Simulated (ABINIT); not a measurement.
# Bands of RbCl along high-symmetry lines

RbCl, cubic, space group Pm3̄m (No. 221), with a = 3.936 Å. The bands below were computed with LDA in ABINIT (a plane-wave cutoff of 653 eV). Dots are the computed points. Zero is the top of the valence band.

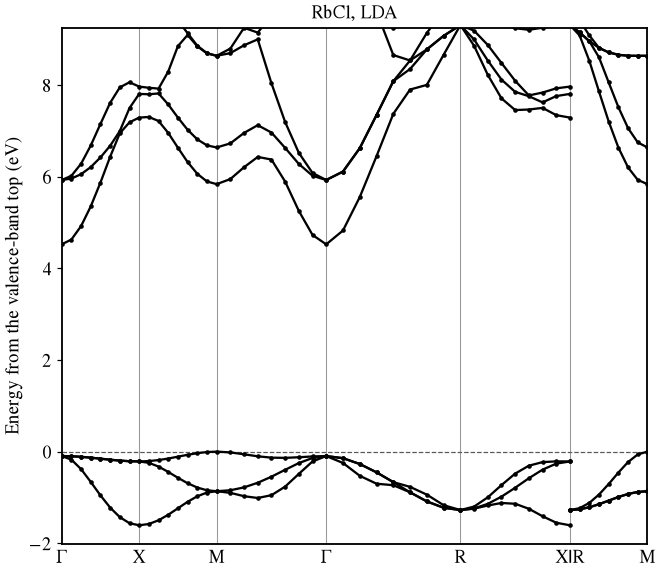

On the lines shown, the highest filled state is at M, the lowest empty one at Γ. The gap between them is 4.52 eV and indirect; the smallest vertical gap is 4.62 eV, at Γ. The top valence bands (3 of them) reach down to −1.6 eV. Gaps from LDA tend to fall short of measured ones, often by a third or more. This is not the usual form of RbCl, which has the space group Fm3̄m.

| point | highest filled (eV) | lowest empty (eV) | difference (eV) |
| --- | --- | --- | --- |
| Γ | −0.10 | 4.52 | 4.62 |
| X | −0.21 | 7.29 | 7.50 |
| M | 0.00 | 5.84 | 5.84 |
| R | −1.27 | 9.31 | 10.58 |

Some of these levels lie outside the frame of the plot.

Wall times in the study that this comes from, which may hold more runs than are used here (ABINIT, LDA, RbCl, 2 atoms, cutoff 24 Ha), all on 1 thread of Arm Neoverse V1, shared host:

| run | k-mesh | wall time |
| --- | --- | --- |
| SCF | 6×6×6 | 16 s |
| bands | – | 25 s |

Each time is that of one step. Some steps read the files of earlier runs, which need not all be listed here.
